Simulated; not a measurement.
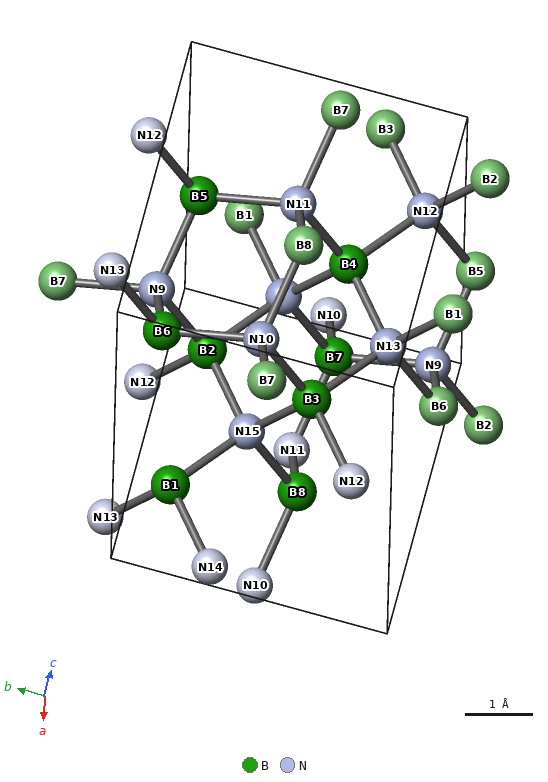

Figure 1. The structure (ball-and-stick view of the cell of the calculation, seen at an oblique angle; neighbours outside the cell are drawn fainter; atoms are numbered from 1 in the order of the input).

# Two runs on B$_{8}$N$_{7}$

System: B$_{8}$N$_{7}$ (defect cell, 15 atoms in the cell, total charge +3).
Method of the first run: DFT LDA, scalar-relativistic, plane waves, PAW, PAW set soft_1, no spin polarisation.

The structure derives from a Materials Project entry. Text and figures count atoms from 1; the logs count them from 0 in places.

### Input file, the first run
```yaml
crystal:
  lattice:
    - [-1.2613598139, -2.1847392842, 4.1742962428]
    - [-1.2613598139, -2.1847392842, -4.1742962428]
    - [5.0454392554, 0.0, 0.0]
  atoms:
    - { symbol: B, position: [0.8331929424, 0.8334737243, 0.1666666667] }
    - { symbol: B, position: [0.8331929424, 0.8334737243, 0.6666666667] }
    - { symbol: B, position: [0.3331929424, 0.3334737243, 0.1666666667] }
    - { symbol: B, position: [0.3331929424, 0.3334737243, 0.6666666667] }
    - { symbol: B, position: [0.4165262757, 0.9168070576, 0.8333333333] }
    - { symbol: B, position: [0.4165262757, 0.9168070576, 0.3333333333] }
    - { symbol: B, position: [0.9165262757, 0.4168070576, 0.8333333333] }
    - { symbol: B, position: [0.9165262757, 0.4168070576, 0.3333333333] }
    - { symbol: "N", position: [0.6459737243, 0.0206929424, 0.6666666667] }
    - { symbol: "N", position: [0.1459737243, 0.5206929424, 0.1666666667] }
    - { symbol: "N", position: [0.1459737243, 0.5206929424, 0.6666666667] }
    - { symbol: "N", position: [0.2293070576, 0.1040262757, 0.8333333333] }
    - { symbol: "N", position: [0.2293070576, 0.1040262757, 0.3333333333] }
    - { symbol: "N", position: [0.7293070576, 0.6040262757, 0.8333333333] }
    - { symbol: "N", position: [0.7293070576, 0.6040262757, 0.3333333333] }
total_charge: 3
basis:
  ecutwfc: 420
kpoints:
  mp_grid: { grid: [6, 6, 6] }
hamiltonian:
  xc: lda
  pseudopotentials: { kind: paw, paw: { folder: soft_1 } }
scf:
  occupations: { method: gaussian, width: 0.05 }
output:
  forces: true
  stress: true
  eigenvalues: true
  write_density: true
  write_potential: true
  elf: true
  volumetric_format: npy
```

Command:
```bash
dft run input.yaml --threads 4 --pin off --max-ram 8192MiB --backend cpu --events-out ev --progress --plain --runs-dir out
```

Hardware: 4 threads of Arm Neoverse N1, 98 GiB of memory available, shared host.

### Output, shortened to warnings, some set-up lines, iterations and results (the first run)
```
Warning: [file] the record states the generating functional pbe (its physics header spells it `PBE`), which answers neither for hamiltonian.xc's functional nor for the lda family's — results may be inconsistent (PPs are generated against a specific XC)
Warning: [file] the record states the generating functional pbe (its physics header spells it `PBE`), which answers neither for hamiltonian.xc's functional nor for the lda family's — results may be inconsistent (PPs are generated against a specific XC)
Basis set: ecut = 420 eV, 1827 PW (Γ)
Symmetry: 2 space group operations
k-points: 68 of 216 (time reversal used)
Initial density: superposition of atomic densities (chi_scale 0.1, normalization cell, long waves kept (reshape's long-wave potential 0.07 eV rms))
[...]
SCF iter   1: F=—  HF=-3876.610988 eV  |F-HF|=—  |Δ(HF+E_count)|=         —  Δρ=2.09e-1  dr2=4.66e1  ethr=3.10e-3  ⟨swp⟩=6.0  Hψ=11984  notcnv=0  defer=378
SCF iter   2: F=—  HF=-3863.024547 eV  |F-HF|=—  |Δ(HF+E_count)|=    1.36e1  Δρ=6.68e-2  dr2=2.71e0  ethr=3.10e-3  ⟨swp⟩=3.1  Hψ=6589  notcnv=0  defer=747
SCF iter   3: F=—  HF=-3862.332129 eV  |F-HF|=—  |Δ(HF+E_count)|=   6.92e-1  Δρ=3.42e-2  dr2=7.43e-1  ethr=3.10e-3  ⟨swp⟩=2.6  Hψ=3893  notcnv=0  defer=665
SCF iter   4: F=—  HF=-3862.073457 eV  |F-HF|=—  |Δ(HF+E_count)|=   2.59e-1  Δρ=4.49e-3  dr2=1.88e-2  ethr=1.33e-3  ⟨swp⟩=3.1  Hψ=4580  notcnv=0  defer=655
SCF iter   5: F=—  HF=-3862.071895 eV  |F-HF|=—  |Δ(HF+E_count)|=   1.56e-3  Δρ=1.16e-3  dr2=1.64e-3  ethr=3.36e-5  ⟨swp⟩=2.1  Hψ=4253  notcnv=0  defer=650
SCF iter   6: F=—  HF=-3862.071788 eV  |F-HF|=—  |Δ(HF+E_count)|=   1.07e-4  Δρ=2.00e-4  dr2=5.53e-5  ethr=2.93e-6  ⟨swp⟩=2.2  Hψ=3709  notcnv=0  defer=650
SCF iter   7: F=—  HF=-3862.071780 eV  |F-HF|=—  |Δ(HF+E_count)|=   7.75e-6  Δρ=6.18e-5  dr2=3.34e-6  ethr=9.87e-8  ⟨swp⟩=2.8  Hψ=4439  notcnv=0  defer=650
SCF iter   8: F=—  HF=-3862.071779 eV  |F-HF|=—  |Δ(HF+E_count)|=   9.46e-7  Δρ=1.38e-5  dr2=3.92e-7  ethr=5.97e-9  ⟨swp⟩=2.9  Hψ=4427  notcnv=0  defer=650
SCF iter   9: F=-3862.071779 eV  HF=-3862.071779 eV  |F-HF|=1.28e-8  |Δ(HF+E_count)|=   9.26e-8  Δρ=4.35e-6  dr2=2.31e-8  ethr=1.79e-10  ⟨swp⟩=19.4  Hψ=23797  notcnv=0
SCF 1 converged in 9 iterations: F = -3862.071779 eV  dr2 = 2.31e-8
SCF converged after 9 iterations
Free energy (F): -3862.071779 eV
Harris-Foulkes:  -3862.071779 eV  (|F-HF|=1.28e-8)
Internal energy: -3862.066023 eV  (E = F + TS)
E sigma→0 (E₀):  -3862.068901 eV
Entropy (-TS):   -0.005756 eV (-0.384 meV/atom)
Fermi energy:    9.098436 eV
--- Per-component energies (eV) ---
  E_band       = 133.013665
  E_kinetic    = 1251.086237
  E_local      = -1299.627737  (includes V_loc(G=0)·N_el)
  E_nonlocal   = 313.441684
  E_hartree    = 414.596652
  E_xc         = -640.136191
  E_vxc        = -790.362154  (∫ρ·V_xc dr)
  E_paw        = -1407.031990  (= ΣΔE_a)
  E_vpaw       = -170.724161  (= ΣTr[D̂ρ^β])
  E_aug_tail   = 0.005856  (compensation charges beyond the density's cutoff)
  E_ewald      = -2495.327518
  E_core_change = 0.926982  (= ΣΔE_core)
  E_smearing   = -0.005756  (= −TS)
  E_closure    = -0.000000  (closes the sum)
  E_deformation_potential = 60.442936  (in the stress; not in F)
  Σ components = -3862.071779   (vs F -3862.071779, Δ=0.00e0)
--- Forces (eV/Å), atoms counted from 1 ---
  atom   1  B     -0.18123510     0.10463613     3.84135676
  atom   2  B      0.06791211     0.09434073    -0.49497210
  atom   3  B      0.06508687    -0.03757792    -0.63214438
  atom   4  B     -0.04774542    -0.10598398    -0.49497210
  atom   5  B     -3.12765223     1.80575086    -1.79873128
  atom   6  B      3.13640612     2.15617326    -1.46419559
  atom   7  B      0.32606043    -0.18825108    -0.17270441
  atom   8  B     -0.29909776    -3.79429400    -1.46419559
  atom   9  N     -0.22646324    -0.44552448     0.75494430
  atom  10  N     -0.30903940     0.17842398     0.63779830
  atom  11  N      0.27260390     0.41888516     0.75494430
  atom  12  N      0.76333613    -0.44071232     1.54693492
  atom  13  N     -0.63810584     0.27028110    -0.10444337
  atom  14  N      0.75107053    -0.43363077    -0.80523797
  atom  15  N     -0.55312321     0.41747532    -0.10444337
  max |Σ_I F_I| component: 6.16e-5 eV/Å
--- Stress (GPa, compression-positive) ---
       21.500820      -0.712754       0.310225
       -0.712754      20.677802      -0.179108
        0.310225      -0.179108      20.461557
  P = ⅓ Tr σ = 20.8801 GPa (208.801 kbar)
```

The second run used a changed input.

### The two runs side by side

```tsv
quantity	the first run	the second run
outcome	converged	converged
free energy per atom (eV)	−257.4715	−257.4418
energy per atom, smearing taken to zero (eV)	−257.4713	−257.4415
gap on the mesh (eV)	0.00	0.00
largest force (eV/Å)	4.078	4.577
SCF iterations	9	9
irreducible k-points	68	68
plane waves at Γ	1827	1827
wall time (shared host)	21 s	21 s
```

Which change of the input explains these differences?

The change (lines with − go, lines with + come):
```diff
-    - { symbol: "N", position: [0.1459737243, 0.5206929424, 0.1666666667] }
+    - { symbol: "N", position: [0.165998997, 0.5407182151, 0.2067172121] }
```

With the same functional and potentials, the second run lies 29.7 meV per atom higher. The largest force goes from 4.078 to 4.577 eV/Å. The number of SCF iterations is the same.

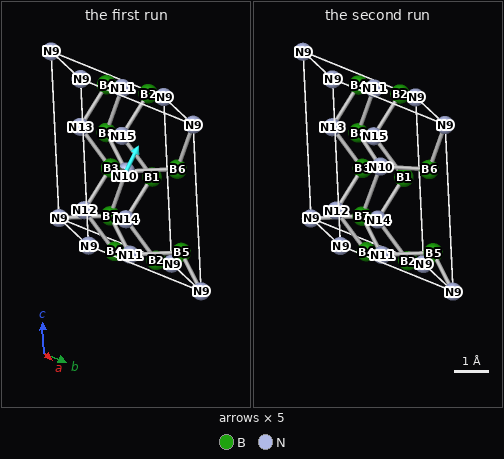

Figure 2. The two input geometries at one scale (ball-and-stick view of the cell of the calculation (origin shifted), seen slightly off an axis). The teal arrows on the first give the shifts of the atoms relative to the cell, magnified 5 times. The atom that moves furthest is N10 (0.17 Å). B stays in place. The cell stays as it was. Among the contacts that change: B7–N10 1.548 → 1.714 Å, B6–N10 1.548 → 1.474 Å, B3–N10 1.563 → 1.573 Å.

### Output, shortened to warnings, some set-up lines, iterations and results (the second run)
```
Warning: [file] the record states the generating functional pbe (its physics header spells it `PBE`), which answers neither for hamiltonian.xc's functional nor for the lda family's — results may be inconsistent (PPs are generated against a specific XC)
Warning: [file] the record states the generating functional pbe (its physics header spells it `PBE`), which answers neither for hamiltonian.xc's functional nor for the lda family's — results may be inconsistent (PPs are generated against a specific XC)
Basis set: ecut = 420 eV, 1827 PW (Γ)
Symmetry: 2 space group operations
k-points: 68 of 216 (time reversal used)
Initial density: superposition of atomic densities (chi_scale 0.1, normalization cell, long waves kept (reshape's long-wave potential 0.07 eV rms))
[...]
SCF iter   1: F=—  HF=-3876.129500 eV  |F-HF|=—  |Δ(HF+E_count)|=         —  Δρ=2.11e-1  dr2=4.68e1  ethr=3.10e-3  ⟨swp⟩=6.0  Hψ=11947  notcnv=0  defer=356
SCF iter   2: F=—  HF=-3862.575892 eV  |F-HF|=—  |Δ(HF+E_count)|=    1.36e1  Δρ=6.75e-2  dr2=2.65e0  ethr=3.10e-3  ⟨swp⟩=3.0  Hψ=6649  notcnv=0  defer=747
SCF iter   3: F=—  HF=-3861.916512 eV  |F-HF|=—  |Δ(HF+E_count)|=   6.59e-1  Δρ=3.69e-2  dr2=8.09e-1  ethr=3.10e-3  ⟨swp⟩=2.4  Hψ=3524  notcnv=0  defer=683
SCF iter   4: F=—  HF=-3861.628157 eV  |F-HF|=—  |Δ(HF+E_count)|=   2.88e-1  Δρ=4.76e-3  dr2=1.93e-2  ethr=1.45e-3  ⟨swp⟩=3.0  Hψ=4537  notcnv=0  defer=668
SCF iter   5: F=—  HF=-3861.626618 eV  |F-HF|=—  |Δ(HF+E_count)|=   1.54e-3  Δρ=1.46e-3  dr2=2.99e-3  ethr=3.44e-5  ⟨swp⟩=2.4  Hψ=4195  notcnv=0  defer=668
SCF iter   6: F=—  HF=-3861.626265 eV  |F-HF|=—  |Δ(HF+E_count)|=   3.53e-4  Δρ=2.61e-4  dr2=9.03e-5  ethr=5.33e-6  ⟨swp⟩=1.2  Hψ=2528  notcnv=0  defer=668
SCF iter   7: F=—  HF=-3861.626251 eV  |F-HF|=—  |Δ(HF+E_count)|=   1.44e-5  Δρ=5.23e-5  dr2=3.24e-6  ethr=1.61e-7  ⟨swp⟩=2.1  Hψ=4409  notcnv=0  defer=668
SCF iter   8: F=—  HF=-3861.626250 eV  |F-HF|=—  |Δ(HF+E_count)|=   5.46e-7  Δρ=1.54e-5  dr2=3.79e-7  ethr=5.78e-9  ⟨swp⟩=2.3  Hψ=4041  notcnv=0  defer=668
SCF iter   9: F=-3861.626250 eV  HF=-3861.626250 eV  |F-HF|=1.26e-8  |Δ(HF+E_count)|=   9.37e-8  Δρ=3.45e-6  dr2=1.84e-8  ethr=1.79e-10  ⟨swp⟩=18.5  Hψ=23426  notcnv=0
SCF 1 converged in 9 iterations: F = -3861.626250 eV  dr2 = 1.84e-8
SCF converged after 9 iterations
Free energy (F): -3861.626250 eV
Harris-Foulkes:  -3861.626250 eV  (|F-HF|=1.26e-8)
Internal energy: -3861.620105 eV  (E = F + TS)
E sigma→0 (E₀):  -3861.623177 eV
Entropy (-TS):   -0.006145 eV (-0.410 meV/atom)
Fermi energy:    9.147650 eV
--- Per-component energies (eV) ---
  E_band       = 132.249724
  E_kinetic    = 1251.727310
  E_local      = -1304.710865  (includes V_loc(G=0)·N_el)
  E_nonlocal   = 313.595201
  E_hartree    = 416.432678
  E_xc         = -640.165413
  E_vxc        = -790.394603  (∫ρ·V_xc dr)
  E_paw        = -1407.129679  (= ΣΔE_a)
  E_vpaw       = -170.838644  (= ΣTr[D̂ρ^β])
  E_aug_tail   = 0.005938  (compensation charges beyond the density's cutoff)
  E_ewald      = -2492.302255
  E_core_change = 0.926982  (= ΣΔE_core)
  E_smearing   = -0.006145  (= −TS)
  E_closure    = 0.000000  (closes the sum)
  E_deformation_potential = 60.442936  (in the stress; not in F)
  Σ components = -3861.626250   (vs F -3861.626250, Δ=0.00e0)
--- Forces (eV/Å), atoms counted from 1 ---
  atom   1  B     -0.21367109     0.12336306     3.64909258
  atom   2  B     -0.11657729     0.17984450    -0.46381954
  atom   3  B      0.50166991    -0.28963925    -0.70310344
  atom   4  B     -0.21403855     0.01103665    -0.46381954
  atom   5  B     -2.85888968     1.65058073    -1.70060447
  atom   6  B      2.88275460     1.15771739    -1.93145402
  atom   7  B      0.29583366    -0.17079964    -0.57953710
  atom   8  B      0.43876463    -3.07539741    -1.93145402
  atom   9  N      0.53376504    -1.32158913     0.99051325
  atom  10  N     -3.72778098     2.15223535     1.55507304
  atom  11  N      1.41141228     0.19854048     0.99051325
  atom  12  N      1.01592910    -0.58654694     1.11030012
  atom  13  N     -0.53262392     0.29938759    -0.09259448
  atom  14  N      1.10899208    -0.64027688    -0.33651592
  atom  15  N     -0.52558921     0.31157205    -0.09259448
  max |Σ_I F_I| component: 4.94e-5 eV/Å
--- Stress (GPa, compression-positive) ---
       21.633755       2.207124      -0.301821
        2.207124      24.182323       0.174256
       -0.301821       0.174256      19.808886
  P = ⅓ Tr σ = 21.8750 GPa (218.750 kbar)
```

For both runs: Warnings: the PAW datasets were made with another functional.
